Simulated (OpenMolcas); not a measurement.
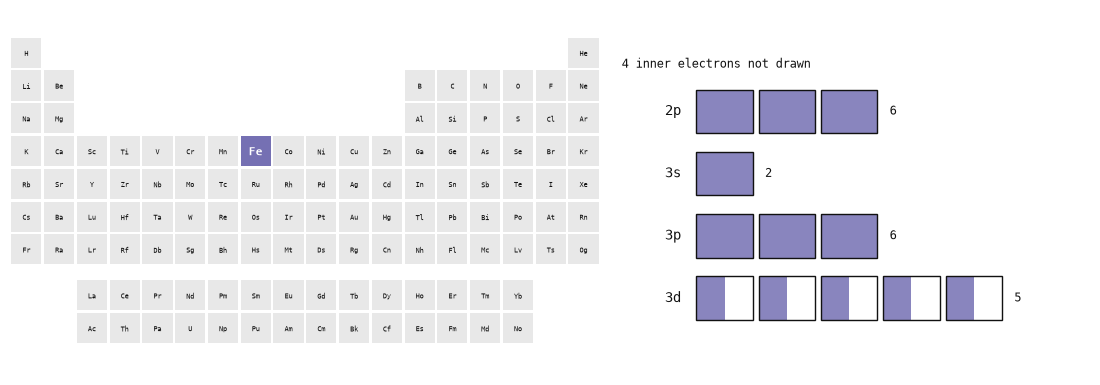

Left, the place of iron in the periodic table; right, the outer shells of the leading configuration of the lowest level: a box for each of the 2l + 1 orbitals, shaded by the share of the shell that is filled, with the electron count at the right.

# Run report: Fe³⁺, multiconfigurational calculation (part 1 of 2)

System: Fe³⁺, among 6 point charges of −1.2 e at 1.67 Å, octahedron (Oh), whose field is part of the energies.
Method: state-averaged CASSCF, active space 5 electrons in the shell 3d, basis ANO-RCC-VDZP, DKH2 scalar Hamiltonian, spin-orbit coupling by RASSI with atomic mean-field integrals (OpenMolcas).

The input:
```
&GATEWAY
Coord
1

Fe 0.0 0.0 0.0
Basis=ANO-RCC-VDZP
Group=XYZ
NoMove
AngMom=0.0 0.0 0.0
AMFI
XField
3 Angstrom 0
1.670000 0.000000 0.000000 -1.200000
0.000000 1.670000 0.000000 -1.200000
0.000000 0.000000 1.670000 -1.200000
&SEWARD
&RASSCF
FileOrb=start.orb
Symmetry=1
Spin=6
nActEl=5 0 0
Inactive=3 6
Ras2=5 0
CIRoot=1 1 1
SDav=1
CIMx=300
Iter=120 100
PrWF=0.3
OrbListing=Nothing
MaxOrb=0
>>> COPY $Project.JobIph JOB001
&RASSCF
FileOrb=start.orb
Symmetry=1
Spin=4
nActEl=5 0 0
Inactive=3 6
Ras2=5 0
CIRoot=24 24 1
SDav=24
CIMx=300
Iter=120 100
PrWF=0.3
OrbListing=Nothing
MaxOrb=0
>>> COPY $Project.JobIph JOB002
&RASSCF
FileOrb=start.orb
Symmetry=1
Spin=2
nActEl=5 0 0
Inactive=3 6
Ras2=5 0
CIRoot=75 75 1
SDav=75
CIMx=300
Iter=120 100
PrWF=0.3
OrbListing=Nothing
MaxOrb=0
>>> COPY $Project.JobIph JOB003
&RASSI
NrOfJobIphs=3 1 24 75
1
1 2 3 4 5 6 7 8 9 10 11 12 13 14 15 16 17 18 19 20 21 22 23 24
1 2 3 4 5 6 7 8 9 10 11 12 13 14 15 16 17 18 19 20 21 22 23 24 25 26 27
28 29 30 31 32 33 34 35 36 37 38 39 40 41 42 43 44 45 46 47 48 49 50 51
52 53 54 55 56 57 58 59 60 61 62 63 64 65 66 67 68 69 70 71 72 73 74 75
IphNames
JOB001
JOB002
JOB003
EJob
SpinOrbit
DIPRint=1.0
SOCoupling=1000.0
Subsets=2
Property=9
'ANGMOM' 1 'ANGMOM' 2 'ANGMOM' 3 'MLTPL  1' 1 'MLTPL  1' 2 'MLTPL  1' 3
'AMFI' 1 'AMFI' 2 'AMFI' 3
SOProperty=3
'ANGMOM' 1 'ANGMOM' 2 'ANGMOM' 3
```

The file start.orb holds starting orbitals from an earlier step. A driver script formed the levels outside the program, from RASSI's spin-orbit matrix and the active-space energies, averaged over the components of each term or state.

Run as:
```bash
OMP_NUM_THREADS=1 MOLCAS_MEM=1689 MOLCAS_PROJECT=a pymolcas a.inp > a.log  # once for each step of the input, in one work folder
```

The program's output (extracts):
```
--- SEWARD ---
Basis set label: FE.ANO-RCC...5S4P2D1F.

      Electronic valence basis set:
      ------------------
      Associated Effective Charge  26.000000 au
      Associated Actual Charge     26.000000 au
      Nuclear Model: Point charge

      Shell  nPrim  nBasis  Cartesian Spherical Contaminant
         s      21       5        X
         p      15       4        X
         d      10       2                 X
         f       6       1                 X
                  Relativistic Douglas-Kroll-Hess integrals:
                    - DKH order of Hamiltonian: 2
                    - DKH order of Properties : 0
                  Atomic mean-field integrals
--- RASSCF ---
Wave function specifications:
      -----------------------------

      Number of closed shell electrons          18
      Number of electrons in active shells       5
      Max number of holes in RAS1 space          0
      Max nr of electrons in RAS3 space          0
      Number of inactive orbitals                9
      Number of active orbitals                  5
      Number of secondary orbitals              20
      Spin quantum number                      2.5
      State symmetry                             1
Orbital specifications:
      -----------------------

      Symmetry species                           1   2
                                                ag  au
      Frozen orbitals                            0   0
      Inactive orbitals                          3   6
      Active orbitals                            5   0
      RAS1 orbitals                              0   0
      RAS2 orbitals                              5   0
      RAS3 orbitals                              0   0
      Secondary orbitals                         7  13
      Deleted orbitals                           0   0
      Number of basis functions                 15  19
      Number of CSFs                             1
      Number of root(s) required                 1
      Iter CI   SX   CI       RASSCF       Energy    max ROT     max BLB   max BLB  Level Ln srch  Step   QN
          iter iter root      energy       change     param      element    value   shift minimum  type update
 Nr of preliminary CI iterations:   1
      Total energies have been shifted. Add                -1000.00 au
        1   1    6    1  -276.05844874    0.00E+00  -1.91E-01*   4  10 2 -3.82E-01*  0.05   0.00    SX    NO
        2   1    6    1  -276.29346075   -2.35E-01*  5.34E-02    6  12 2  2.71E-01*  0.43   0.00    SX    NO
        3   1    5    1  -276.32337042   -2.99E-02*  2.38E-02    4  10 2 -6.50E-02*  0.28   0.00    SX    NO
        4   1    5    1  -276.32670652   -3.34E-03*  9.84E-03    6  12 2  3.55E-02*  0.34   0.00    SX    NO
        5   1    5    1  -276.32737414   -6.68E-04* -2.93E-03    6  12 2 -1.38E-02*  0.31   0.71    QN   YES
        6   1    4    1  -276.32751683   -1.43E-04* -7.27E-05    6  13 1  1.35E-04*  0.32   1.01    QN   YES
        7   1    3    1  -276.32751686   -3.15E-08* -1.56E-05    6  12 2  2.98E-05   0.32   1.21    QN   YES
        8   1    2    1  -276.32751687   -1.28E-09   2.67E-07    4  10 2  1.17E-06   0.32   1.01    QN   YES
      Convergence after  8 iterations
        9   1    2    1  -276.32751687   -1.82E-12   2.67E-07    3  12 2 -8.85E-08   0.32   1.01    QN   YES
      Natural orbitals and occupation numbers for root  1
      sym 1:   1.000000   1.000000   1.000000   1.000000   1.000000
::    RASSCF root number  1 Total energy:  -1276.32751687
--- RASSCF ---
Wave function specifications:
      -----------------------------

      Number of closed shell electrons          18
      Number of electrons in active shells       5
      Max number of holes in RAS1 space          0
      Max nr of electrons in RAS3 space          0
      Number of inactive orbitals                9
      Number of active orbitals                  5
      Number of secondary orbitals              20
      Spin quantum number                      1.5
      State symmetry                             1
Orbital specifications:
      -----------------------

      Symmetry species                           1   2
                                                ag  au
      Frozen orbitals                            0   0
      Inactive orbitals                          3   6
      Active orbitals                            5   0
      RAS1 orbitals                              0   0
      RAS2 orbitals                              5   0
      RAS3 orbitals                              0   0
      Secondary orbitals                         7  13
      Deleted orbitals                           0   0
      Number of basis functions                 15  19
      Number of CSFs                            24
      Number of root(s) required                24
      Iter CI   SX   CI       RASSCF       Energy    max ROT     max BLB   max BLB  Level Ln srch  Step   QN
          iter iter root      energy       change     param      element    value   shift minimum  type update
 Nr of preliminary CI iterations:   1
      Total energies have been shifted. Add                -1000.00 au
        1   1    3    0  -276.11136460    0.00E+00  -1.53E-02    8  15 1 -2.38E-02*  0.31   0.00    SX    NO
        2   1    5    0  -276.11275181   -1.39E-03*  3.23E-03    6  10 2 -2.16E-02*  0.28   0.00    SX    NO
        3   1    5    0  -276.11290722   -1.55E-04*  2.27E-03    6  10 2  5.03E-03*  0.30   0.00    SX    NO
        4   1    4    0  -276.11293344   -2.62E-05* -8.28E-04    6  10 2 -3.24E-03*  0.29   0.00    SX    NO
        5   1    4    0  -276.11293841   -4.96E-06* -2.86E-04    6  10 2  1.24E-03*  0.29   0.69    QN   YES
        6   1    3    0  -276.11293964   -1.24E-06*  8.27E-06    6  10 2 -2.69E-05   0.29   1.00    QN   YES
        7   1    3    0  -276.11293964   -9.71E-10  -2.05E-06    6  10 2 -7.06E-06   0.29   1.27    QN   YES
      Convergence after  7 iterations
        8   1    3    0  -276.11293965   -4.62E-11  -2.05E-06    8  15 1  8.48E-08   0.29   1.27    QN   YES
      Natural orbitals and occupation numbers for root  1
      sym 1:   1.015741   0.251703   0.937526   1.744386   1.050644
      Natural orbitals and occupation numbers for root  2
      sym 1:   1.718023   1.074945   0.275197   1.019025   0.912810
      Natural orbitals and occupation numbers for root  3
      sym 1:   0.866868   1.674089   0.319188   1.128104   1.011751
::    RASSCF root number  1 Total energy:  -1276.16892653
::    RASSCF root number  2 Total energy:  -1276.16892653
::    RASSCF root number  3 Total energy:  -1276.16892653
::    RASSCF root number  4 Total energy:  -1276.16051843
::    RASSCF root number  5 Total energy:  -1276.16051843
::    RASSCF root number  6 Total energy:  -1276.16051843
::    RASSCF root number  7 Total energy:  -1276.15814935
::    RASSCF root number  8 Total energy:  -1276.15814935
::    RASSCF root number  9 Total energy:  -1276.15750772
::    RASSCF root number 10 Total energy:  -1276.12148758
::    RASSCF root number 11 Total energy:  -1276.12148758
::    RASSCF root number 12 Total energy:  -1276.12148758
::    RASSCF root number 13 Total energy:  -1276.12106256
::    RASSCF root number 14 Total energy:  -1276.12106256
::    RASSCF root number 15 Total energy:  -1276.12106256
::    RASSCF root number 16 Total energy:  -1276.11607899
::    RASSCF root number 17 Total energy:  -1276.11607899
::    RASSCF root number 18 Total energy:  -1276.04552226
::    RASSCF root number 19 Total energy:  -1276.04552226
::    RASSCF root number 20 Total energy:  -1276.04552226
::    RASSCF root number 21 Total energy:  -1276.03905879
::    RASSCF root number 22 Total energy:  -1276.03765875
::    RASSCF root number 23 Total energy:  -1276.03765875
::    RASSCF root number 24 Total energy:  -1276.03765875
--- RASSCF ---
Wave function specifications:
      -----------------------------

      Number of closed shell electrons          18
      Number of electrons in active shells       5
      Max number of holes in RAS1 space          0
      Max nr of electrons in RAS3 space          0
      Number of inactive orbitals                9
      Number of active orbitals                  5
      Number of secondary orbitals              20
      Spin quantum number                      0.5
      State symmetry                             1
Orbital specifications:
      -----------------------

      Symmetry species                           1   2
                                                ag  au
      Frozen orbitals                            0   0
      Inactive orbitals                          3   6
      Active orbitals                            5   0
      RAS1 orbitals                              0   0
      RAS2 orbitals                              5   0
      RAS3 orbitals                              0   0
      Secondary orbitals                         7  13
      Deleted orbitals                           0   0
      Number of basis functions                 15  19
      Number of CSFs                            75
      Number of root(s) required                75
      Iter CI   SX   CI       RASSCF       Energy    max ROT     max BLB   max BLB  Level Ln srch  Step   QN
          iter iter root      energy       change     param      element    value   shift minimum  type update
 Nr of preliminary CI iterations:   1
      Total energies have been shifted. Add                -1000.00 au
        1   1    3    0  -275.98514209    0.00E+00   7.33E-03    6  15 1 -1.12E-02*  0.29   0.00    SX    NO
        2   1    5    0  -275.98564121   -4.99E-04*  1.70E-03    6  10 2 -1.33E-02*  0.27   0.00    SX    NO
        3   1    5    0  -275.98570072   -5.95E-05*  1.16E-03    6  10 2  3.35E-03*  0.28   0.00    SX    NO
        4   1    4    0  -275.98571146   -1.07E-05*  4.50E-04    6  10 2 -2.13E-03*  0.28   0.00    SX    NO
        5   1    4    0  -275.98571364   -2.18E-06* -1.55E-04    6  10 2  8.59E-04*  0.28   0.69    QN   YES
        6   1    3    0  -275.98571423   -5.85E-07*  3.38E-06    6  10 2 -1.60E-05   0.28   1.00    QN   YES
        7   1    3    0  -275.98571423   -3.09E-10   8.28E-07    6  10 2 -4.01E-06   0.28   1.27    QN   YES
      Convergence after  7 iterations
        8   1    3    0  -275.98571423   -1.64E-11   8.28E-07    6  15 1  2.35E-08   0.28   1.27    QN   YES
      Natural orbitals and occupation numbers for root  1
      sym 1:   1.629423   1.628841   0.395436   1.090474   0.255827
      Natural orbitals and occupation numbers for root  2
      sym 1:   1.632346   1.634355   0.256954   1.085278   0.391067
      Natural orbitals and occupation numbers for root  3
      sym 1:   1.631454   1.633472   0.256719   1.086372   0.391983
::    RASSCF root number  1 Total energy:  -1276.10138591
::    RASSCF root number  2 Total energy:  -1276.10138591
::    RASSCF root number  3 Total energy:  -1276.10138591
::    RASSCF root number  4 Total energy:  -1276.09536078
::    RASSCF root number  5 Total energy:  -1276.09321367
::    RASSCF root number  6 Total energy:  -1276.09321367
::    RASSCF root number  7 Total energy:  -1276.09321367
::    RASSCF root number  8 Total energy:  -1276.09162641
::    RASSCF root number  9 Total energy:  -1276.09162641
::    RASSCF root number 10 Total energy:  -1276.09162641
::    RASSCF root number 11 Total energy:  -1276.08920490
::    RASSCF root number 12 Total energy:  -1276.08920490
::    RASSCF root number 13 Total energy:  -1276.08583880
::    RASSCF root number 14 Total energy:  -1276.06791246
::    RASSCF root number 15 Total energy:  -1276.06791246
::    RASSCF root number 16 Total energy:  -1276.06791246
::    RASSCF root number 17 Total energy:  -1276.06096702
::    RASSCF root number 18 Total energy:  -1276.06096702
::    RASSCF root number 19 Total energy:  -1276.05175072
::    RASSCF root number 20 Total energy:  -1276.05175072
::    RASSCF root number 21 Total energy:  -1276.05175072
::    RASSCF root number 22 Total energy:  -1276.04306479
::    RASSCF root number 23 Total energy:  -1276.04306479
::    RASSCF root number 24 Total energy:  -1276.04306479
::    RASSCF root number 25 Total energy:  -1276.04291608
::    RASSCF root number 26 Total energy:  -1276.03442493
::    RASSCF root number 27 Total energy:  -1276.03442493
::    RASSCF root number 28 Total energy:  -1276.03442493
::    RASSCF root number 29 Total energy:  -1276.03086254
::    RASSCF root number 30 Total energy:  -1276.03086254
```

(Continued in part 2.) Outcome of the run: converged.

Timing: the OpenMolcas run behind this took 20 s (wall time) on one thread (processor not recorded).
